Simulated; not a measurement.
# Relaxation around O on the F site in KCaF₃

O on the F site in KCaF₃, a crystal with space group Pnma: charge state −1, in a supercell of 40 atoms. The atoms were relaxed with r²SCAN.

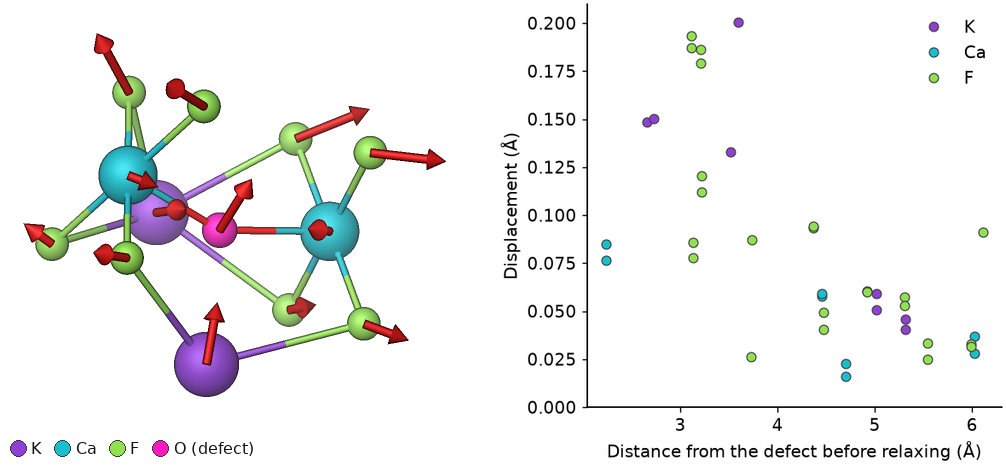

Left: the surroundings of the defect before relaxing, with arrows 8 times as long as the displacements. Right: how far each other atom moves.

The nearest neighbours of the O atom are two Ca. Their distance from it shrinks from 2.24 to 2.14 Å on average. O itself leaves the site's centre by 0.17 Å. The largest displacement of another atom is 0.20 Å; beyond 4.4 Å, half the shortest distance between a defect and its periodic image, no atom moves by more than 0.10 Å.

Cost of the run (relaxation of atoms, r2SCAN, K8Ca8OF23, 40 atoms, charge -1, k-mesh 1×1×1, cutoff 500 eV): 33 s of wall time on 2 threads of AMD EPYC 9R45 (Zen 5), shared host.
